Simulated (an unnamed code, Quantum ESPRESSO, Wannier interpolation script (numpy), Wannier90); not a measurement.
# CdSe: spin Hall conductivity from Wannier functions

Wanted: a Wannier model of CdSe with spin–orbit coupling and its spin Hall conductivity.

Method: PBE, plane waves, spinors with spin–orbit coupling; Wannier interpolation on the unnamed code's states.

### Step 1. The structure

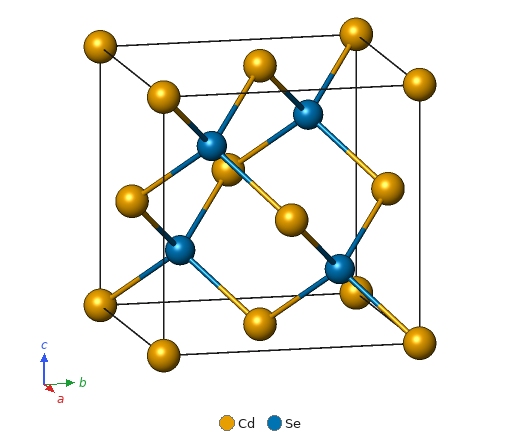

The cell as given, slightly off an axis (cadmium orange, selenium blue). This picture shows the conventional cell, with its axes. Bonds to atoms that aren't drawn are left out. Some periodic images of atoms are drawn too.

The cell is taken from the Materials Project. The cell comes from a database of computed structures and need not be a phase that has been made.

### Step 2. SCF on spinors

Without spin–orbit coupling the spin Hall conductivity of a non-magnetic crystal vanishes, so the run uses two-component states. It also sets the energy scale for the windows of the Wannier step. A path through the zone is solved too, as a test for the model.

The input, input.yaml:

```yaml
crystal:
  lattice:
    - [0.0, 3.0702711986, 3.0702711986]
    - [3.0702711986, 0.0, 3.0702711986]
    - [3.0702711986, 3.0702711986, 0.0]
  atoms:
    - { symbol: Cd, position: [0.0, 0.0, 0.0] }
    - { symbol: Se, position: [0.75, 0.75, 0.75] }
kpoints:
  mp_grid: { grid: [6, 6, 6] }
  band_path:
    path:
      - [0.0, 0.0, 0.0]
      - [-0.5, -0.5, 0.0]
      - [-0.375, -0.375, 0.25]
      - [-0.375, 0.0, 0.375]
      - [0.0, 0.0, 0.0]
      - [0.0, 0.0, 0.5]
    npoints: 15
scf:
  occupations: { method: fermi_dirac, width: 0.05 }
  n_extra_bands: 4
  max_iter: 120
  lower_state_search: "off"
hamiltonian:
  xc: pbe
  pseudopotentials: { kind: nc_fr }
magnetization:
  noncollinear: true
  spin_orbit: true
basis:
  ecutwfc: 1110.0
output:
  write_bands: true
  eigenvalues: true
checkpoint:
  write: ck
```

Launch:

```
$ dft run input.yaml --threads 4 --pin off --max-ram 9216MiB --backend cpu --events-out ev --progress --plain --runs-dir out
```

Numbers of over 12 decimals in the logs are rounded to 6 here.

The log of the run:

```text
Warning: basis.ecutwfc = 1110 eV is below the records' recommended 1387.780699 eV, and the density's cutoff is lower with it unless basis.ecutrho_ratio is high enough to keep the records' density cutoff: compare with a run at a higher cutoff
scf.n_extra_bands = 4 over 36 filled bands (N_el = 36.0): the run solves 40 bands
Engine: dft, x86_64-unknown-linux-gnu
Pseudopotentials: kind: nc_fr
Pseudopotential: Cd, nc_fr, valence charge 20, recommended cutoff 1387.780699 eV (normal), Cd.nc_fr.paw (PseudoDojo's, or run here from an input of PseudoDojo's: the run reads no file of this project's for it)
Pseudopotential: Se, nc_fr, valence charge 16, recommended cutoff 1170.089609 eV (normal), Se.nc_fr.paw (PseudoDojo's, or run here from an input of PseudoDojo's: the run reads no file of this project's for it)
Functional definition: PBE
  parameter kappa = 0.804
  parameter beta = 0.066725
  exchange = pbe_x(kappa = kappa, mu = beta*pi^2/3)
  correlation = pbe_c(beta = beta)
non-collinear run that drives no moment, with spin-orbit: no starting moment large enough to seed its density (crystal.atoms[].spin), no starting occupations that ask for one, no magnetisation constraint and no magnetic field, so the semilocal B_xc is pinned to zero
Crystal: 2 atoms, lattice volume = 57.884 Å³
Basis set: ecut = 1110 eV, 4909 PW (Γ)
Bands: 40, of which v1, the nominal top of the filled ones, is band 36 counted from 1 (35 counted from 0)
Symmetry: 24 space group operations + 24 with time reversal
Magnetic group: BNS 216.75 (UNI 1577), of the structure as read, at distance tolerance 3.9e-5 Å
k-points: 16 of 216 (time reversal used)
Projection manifold: j_resolved (fully-relativistic pseudo-atomic orbitals)
Non-local potential: Cd, projectors of the file, l = 0: 2, l = 1: 4, l = 2: 4
Non-local potential: Se, projectors of the file, l = 0: 2, l = 1: 4, l = 2: 4
Initial density: superposition of atomic densities (chi_scale 0.1, normalization cell, long waves kept (reshape's long-wave potential 0.00 eV rms))
Initial wavefunctions: pseudopotential atomic-orbital guess
Functional: x = pbe(κ = 0.804, μ = 0.219515), c = pbe(β = 0.066725)
SCF iter   1: F=—  HF=-8070.734811 eV  |F-HF|=—  |Δ(HF+E_count)|=         —  Δρ=6.52e-2  dr2=2.23e0  dr2_m=0.00e0 (ungated)  ethr=3.10e-3  |M|=0.00e0 ∫|m|=0.00e0 μB  |m|>n=0.0e0 m-floor=0.0e0 τ_xc=0.0e0  β_m=0.30  ⟨swp⟩=9.5  Hψ=3455  notcnv=0
preconditioner: auto → none  [insulator: Δε(μ)=1.456 eV  Ē_g=11.341 eV  σ=0.050 eV  W_gap=0.68  n_scr=14 (ndim 8)  ℏωp=20.7 eV  f_vac=0.177  D(μ)=0.13/eV (n_scr^D=0)  ε∞_Penn≈4.3]
SCF iter   2: F=—  HF=-8069.979039 eV  |F-HF|=—  |Δ(HF+E_count)|=   7.56e-1  Δρ=2.45e-2  dr2=2.14e-1  dr2_m=0.00e0 (ungated)  ethr=3.10e-3  |M|=0.00e0 ∫|m|=0.00e0 μB  |m|>n=0.0e0 m-floor=0.0e0 τ_xc=0.0e0  β_m=0.35  ⟨swp⟩=3.2  Hψ=1510  notcnv=0
SCF iter   3: F=—  HF=-8069.911380 eV  |F-HF|=—  |Δ(HF+E_count)|=   6.77e-2  Δρ=1.05e-2  dr2=3.25e-2  dr2_m=0.00e0 (ungated)  ethr=5.95e-4  |M|=0.00e0 ∫|m|=0.00e0 μB  |m|>n=0.0e0 m-floor=0.0e0 τ_xc=0.0e0  β_m=0.58  ⟨swp⟩=3.6  Hψ=1217  notcnv=0
SCF iter   4: F=—  HF=-8069.904924 eV  |F-HF|=—  |Δ(HF+E_count)|=   6.46e-3  Δρ=1.57e-3  dr2=3.75e-4  dr2_m=0.00e0 (ungated)  ethr=9.02e-5  |M|=0.00e0 ∫|m|=0.00e0 μB  |m|>n=0.0e0 m-floor=0.0e0 τ_xc=0.0e0  β_m=0.59  ⟨swp⟩=2.0  Hψ=1216  notcnv=0
SCF iter   5: F=—  HF=-8069.904779 eV  |F-HF|=—  |Δ(HF+E_count)|=   1.45e-4  Δρ=4.69e-4  dr2=3.15e-5  dr2_m=0.00e0 (ungated)  ethr=1.04e-6  |M|=0.00e0 ∫|m|=0.00e0 μB  |m|>n=0.0e0 m-floor=0.0e0 τ_xc=0.0e0  β_m=0.67  ⟨swp⟩=2.0  Hψ=1200  notcnv=0
SCF iter   6: F=—  HF=-8069.904558 eV  |F-HF|=—  |Δ(HF+E_count)|=   2.21e-4  Δρ=4.92e-5  dr2=4.74e-7  dr2_m=0.00e0 (ungated)  ethr=8.76e-8  |M|=0.00e0 ∫|m|=0.00e0 μB  |m|>n=0.0e0 m-floor=0.0e0 τ_xc=0.0e0  β_m=0.74  ⟨swp⟩=2.3  Hψ=1087  notcnv=0
SCF iter   7: F=-8069.904558 eV  HF=-8069.904558 eV  |F-HF|=2.75e-8  |Δ(HF+E_count)|=   1.46e-7  Δρ=1.08e-5  dr2=2.21e-8  dr2_m=0.00e0 (ungated)  ethr=2.78e-10  |M|=0.00e0 ∫|m|=0.00e0 μB  |m|>n=0.0e0 m-floor=0.0e0 τ_xc=0.0e0  ⟨swp⟩=7.1  Hψ=2774  notcnv=0
SCF 1 converged in 7 iterations: F = -8069.904558 eV  dr2 = 2.21e-8
NSCF: frozen V_eff on 76 k-points
SCF converged after 7 iterations
Magnetization: |M| = 0.0000 μB,  M = (+0.0000, +0.0000, +0.0000) μB
Absolute magnetization: 0.0000 μB (∫|m|)
  site 0: m = (+0.0000, +0.0000, +0.0000) μB, |m| = 0.0000 μB  (R = 1.10 Å)
  site 1: m = (+0.0000, +0.0000, +0.0000) μB, |m| = 0.0000 μB  (R = 1.10 Å)
Free energy (F): -8069.904558 eV
Harris-Foulkes:  -8069.904558 eV  (|F-HF|=2.75e-8)
Internal energy: -8069.904458 eV  (E = F + TS)
E sigma→0 (E₀):  -8069.904508 eV
Entropy (-TS):   -0.000100 eV (-0.050 meV/atom)
Fermi energy:    7.722342 eV
--- Per-component energies (eV) ---
  E_band       = -892.866284
  E_kinetic    = 3804.757268
  E_local      = -7867.478099  (includes V_loc(G=0)·N_el)
  E_nonlocal   = -1328.023537
  E_hartree    = 2767.199030
  E_xc         = -1318.072767
  E_vxc        = -1036.518391  (∫ρ·V_xc dr)
  E_ewald      = -4128.286353
  E_smearing   = -0.000100  (= −TS)
  E_closure    = -0.000000  (closes the sum)
  Σ components = -8069.904558   (vs F -8069.904558, Δ=0.00e0)
--- Band table (eV; the first three rows and the last of 16) ---
  k-point 0: bands = [... 32 lower, 7.4881, 7.4881, 7.4881, 7.4881, 7.9176, 7.9176, 13.0333, 13.0333]
  k-point 1: bands = [... 32 lower, 7.0517, 7.0517, 7.2779, 7.2995, 9.2230, 9.2230, 13.0186, 13.0186]
  k-point 2: bands = [... 32 lower, 6.6973, 6.6973, 6.9252, 6.9458, 9.7333, 9.7333, 13.7366, 13.7366]
  k-point 15: bands = [... 32 lower, 5.2241, 5.3568, 5.3713, 5.4188, 11.7221, 11.7712, 11.8671, 11.9816]
```

Wall time 11 s (4 threads of Intel Xeon 6975P-C (Granite Rapids), shared host); peak memory 1.2 GiB.

This step gave:

| Item | Value |
| --- | --- |
| Fermi energy | 7.722 eV |
| gap, the smaller of mesh and path | 0.429 eV |

The run, held to time reversal, converged; its Fermi energy lies at 7.72 eV on this program's zero.

The cutoff lies under the one recommended for these potentials, to save time; total energies need not be converged at it.

### Step 3. Overlaps and projections

Hall sums need up to millions of k-points, far too many to solve directly. Wannier functions carry the Hamiltonian from a coarse mesh to any point. States in the frozen window are kept exactly on the mesh, and the wide outer window gives the s and p orbitals states to project on.

Trial orbitals: Cd 5s, Cd 4d, Se 4s and Se 4p (20 spinor functions). The windows are counted from 7.70 eV, midway between the highest filled and the lowest empty state of the run before: outer to 10.0 eV above it, frozen to -0.1 eV.

input.yaml, the sections that differ from step 2:

```yaml
kpoints:
  mp_grid: { grid: [6, 6, 6] }
checkpoint:
  read: ck
  post_process_only: true
output:
  wannier:
    kmesh: [4, 4, 4]
    projections:
      - { species: Cd, l: s, shell: 5 }
      - { species: Cd, l: d, shell: 4 }
      - { species: Se, l: s, shell: 4 }
      - { species: Se, l: p, shell: 4 }
    seedname: w
    disentanglement: { window: [-5.22, 17.7], frozen_window: [-5.22, 7.57] }
# crystal, scf, hamiltonian, magnetization, basis: as in step 2
```

The log of the run:

```text
[...]
Crystal: 2 atoms, lattice volume = 57.884 Å³
Basis set: ecut = 1110 eV, 4909 PW (Γ)
Bands: 40, of which v1, the nominal top of the filled ones, is band 36 counted from 1 (35 counted from 0)
[... 1 set-up line left out ...]
[...]
k-points: 16 of 216 (time reversal used)
Projection manifold: j_resolved (fully-relativistic pseudo-atomic orbitals)
[...]
Stability of the state it starts from, as read at its close in the noncollinear treatment: not read negative (Ritz values of 1 − χ₀K, real part plus size of imaginary part, from 0.99 to 1.2, by its mixing steps under the symmetry group of the SCF that read it)
[...]
NSCF: frozen V_eff on 16 k-points
SCF 1: post-processed at a frozen density
[...]
WARN: eigensolver did not converge (k=0): 3 band(s) unlocked after 20 sweeps at ethr=2.34e-12 eV (storage-precision floor; scheduled 1.00e-12 eV) (lowest unlocked band 38, counted from 0; max residual 3.99e-4 eV among the unlocked bands, 3.99e-4 eV over every band; other slots of this pass that fall short are told together in one closing line; warning suppressed until the next SCF loop or pass starts)
WARN: eigensolver did not converge in 5 slots of this pass, the one above among them; of largest residual over every band (k=6): 3 band(s) unlocked (lowest unlocked band 38, counted from 0; max residual 4.05e-4 eV among the unlocked bands, 4.05e-4 eV over every band); of lowest unlocked band (k=0): band 38
the Wannier pass solved 10 of the 64 points of its mesh, and has the states at the others by symmetry: states obtained by the crystal's operations at points that were solved too leave a residual of 4.21e-13 eV (read by the count's bands and the next), within 5.56e-6 eV
[...]
post-processed at a frozen density (a non-self-consistent diagonalisation pass)
Frozen density: held to its close (this run's Kohn–Sham map moves it by 1.005 times the closing residual that it is held to, a close tighter than 2.5e-8 e/Å³ being held as that figure; up to 4 times is held)
Magnetization: |M| = 0.0000 μB,  M = (+0.0000, +0.0000, +0.0000) μB
Absolute magnetization: 0.0000 μB (∫|m|)
  site 0: m = (+0.0000, +0.0000, +0.0000) μB, |m| = 0.0000 μB  (R = 1.10 Å)
  site 1: m = (+0.0000, +0.0000, +0.0000) μB, |m| = 0.0000 μB  (R = 1.10 Å)
Free energy (F): -8069.904558 eV
[...]
Internal energy: -8069.904458 eV  (E = F + TS)
E sigma→0 (E₀):  -8069.904508 eV
Entropy (-TS):   -0.000100 eV (-0.050 meV/atom)
Fermi energy:    7.722342 eV
[...]
--- Band table (eV; the first three rows and the last of 16) ---
  k-point 0: bands = [... 32 lower, 7.4881, 7.4881, 7.4881, 7.4881, 7.9176, 7.9176, 13.0333, 13.0333]
  k-point 1: bands = [... 32 lower, 7.0517, 7.0517, 7.2779, 7.2995, 9.2230, 9.2230, 13.0186, 13.0186]
  k-point 2: bands = [... 32 lower, 6.6973, 6.6973, 6.9252, 6.9458, 9.7333, 9.7333, 13.7366, 13.7366]
  k-point 15: bands = [... 32 lower, 5.2241, 5.3568, 5.3713, 5.4188, 11.7221, 11.7712, 11.8671, 11.9816]
```

Elapsed: 9.4 s, on 4 threads; peak memory 1 GiB; 35 s of CPU time.

The run warns that some states missed the solver's threshold; the test on the path below shows whether that reached the model.

The run wrote the overlaps, projections and energies for the next step.

### Step 4. Berry-phase sums

Now the model is summed over the zone. Several meshes show the convergence; the finer ones use the symmetry of the state to skip equivalent points.

A script picks the subspace from the projections, lowers the spread by a short descent, and takes spin and orbital operators from the orthonormalised projections. Pairs of states closer than 0.02 eV are damped in the spin and orbital sums (the key broadening serves the optics alone). Meshes are rounded to multiples of the Wannier mesh, and the results are averaged over the point group, which imposes its zeros and equalities. The tops of the windows are set anew from the energies on the Wannier mesh. 

The input, berry.in:

```
seed = w
model = projections
fermi_energy = 7.70284
temperature = 300
threads = 4
meshes = 28 28 28  60 60 60  88 88 88
reduce_mesh = true
outer_window = -5.22 17.44
frozen_window = -5.22 7.82
subspace_iterations = 15
spread_steps = 150
start = atomic
broadening = 0.1
plane = -0.5 -0.5 -0.0  1 0 0  0 1 0
plane_points = 61
bands_file = bands.tsv
path = 0 0 0  -0.5 -0.5 0  -0.375 -0.375 0.25  -0.375 -0 0.375  0 0 0  0 0 0.5
check_window = 0.51
```

Launch:

```
$ python berry.py berry.in
```

The log of the run:

```text
Wannier interpolation of Berry-phase quantities

 bands 50, functions 20, k-points 64 (4 4 4), neighbours 8
 states in the outer window: 26 to 29; frozen: 18 to 18
 subspace: Omega_I = 19.9103 A^2 after 15 iterations; least singular value of the projections 5.27e-01; spread descent 13 steps; share on the trial orbitals 0.9927
 total spread 25.0516 A^2
   n      centre (A)                     spread (A^2)
   1    0.0000    0.0000    0.0000     2.4319
   2    0.0000    0.0000    0.0000     2.4319
   3    0.0000    0.0000    0.0000     0.5708
   4    0.0000    0.0000    0.0000     0.5708
   5    0.0000    0.0000    0.0000     0.5851
   6    0.0000    0.0000    0.0000     0.5851
[...]
sums are averaged over 48 operations of the point group (24 with time reversal)

 bands on the path within 0.51 eV of the Fermi level: miss against the run's own, r.m.s. 71.9 meV, largest 211 meV (107 levels)
 model ready after 1 s

 anomalous Hall conductivity at the Fermi level (S/cm)
   mesh            T = 0: yz          zx          xy    |  T: yz          zx          xy       seconds   points summed
   28   28   28          0.0         0.0         0.0  |         0.0         0.0         0.0       3.1     21952
   60   60   60          0.0         0.0         0.0  |         0.0         0.0         0.0       1.2      7680
   88   88   88          0.0         0.0         0.0  |         0.0         0.0         0.0       3.2     20992
 mesh 28 28 28: spin Hall z:xy x:yz y:zx     -10.9     -10.9     -10.9; orbital    -148.8    -148.8    -148.8; Nernst   0.000   0.000   0.000
 mesh 60 60 60: spin Hall z:xy x:yz y:zx     -10.9     -10.9     -10.9; orbital    -148.8    -148.8    -148.8; Nernst   0.000   0.000   0.000
 mesh 88 88 88: spin Hall z:xy x:yz y:zx     -10.9     -10.9     -10.9; orbital    -148.8    -148.8    -148.8; Nernst   0.000   0.000   0.000
 largest part removed by the averaging on the shifted mesh 28 28 28 (noise of model and mesh): ahc 0, shc 0, ohc 0

 at the Fermi level, T = 300 K: states below 18.000, density of states 0.000 /eV a cell
[...]
plasma energies xx yy zz (eV):    0.004    0.004    0.004
[...]
spin Hall conductivity ((hbar/e) S/cm); rows current, columns field
   x         0.0        0.0        0.0
             0.0        0.0      -10.9
             0.0       10.9        0.0
   y         0.0        0.0       10.9
             0.0        0.0        0.0
           -10.9        0.0        0.0
   z         0.0      -10.9        0.0
            10.9        0.0        0.0
             0.0        0.0        0.0
 orbital (atom-centred) Hall conductivity ((hbar/e) S/cm); rows current, columns field
   x         0.0        0.0        0.0
             0.0        0.0     -148.8
             0.0      148.8        0.0
   y         0.0        0.0      148.8
             0.0        0.0        0.0
          -148.8        0.0        0.0
   z         0.0     -148.8        0.0
           148.8        0.0        0.0
             0.0        0.0        0.0
[...]
curvature map on 61 x 61 points: largest |Omega| x y z (A^2)        2.5        2.5        0.0

 done after 9 s
```

It took 9.6 s on 4 threads; peak memory 0.17 GiB; 31 s of CPU time.

The model misses the run's bands near the Fermi energy by more than 50 meV r.m.s. or 400 meV, so its sums are not taken as properties.

Numbers from this step:

```
least singular value of the projections            : 0.5271
miss along the path near the Fermi energy, r.m.s.  : 0.07190 eV
miss along the path near the Fermi energy, largest : 0.2111 eV
```

### Step 5. Summary of results

```yaml
hall_conductivities: none obtained
```

In words: No Hall value is taken from this chain: the model missed its limits, as told above.

[Logs and program files are shortened in this print: banners, set-up blocks, solver, clock and traceback lines can be left out without a mark of their own.]

[Logs are printed without paths, hosts, clocks, repeated set-up lines and the standing remarks that a program may print on its own settings, such as how far it seeks lower states.]

[Hosts, paths, dates, database ids (printed as entryN), source tags and the programs' standing remarks are cut or masked in the printed files.]

[Where a cell is said to come from a database of computed structures, the database is the Materials Project.]

[Lattice constants of own cells that a recipe calls measured were typed without a cited source.]

[This study's Quantum ESPRESSO runs used version 7.5.]
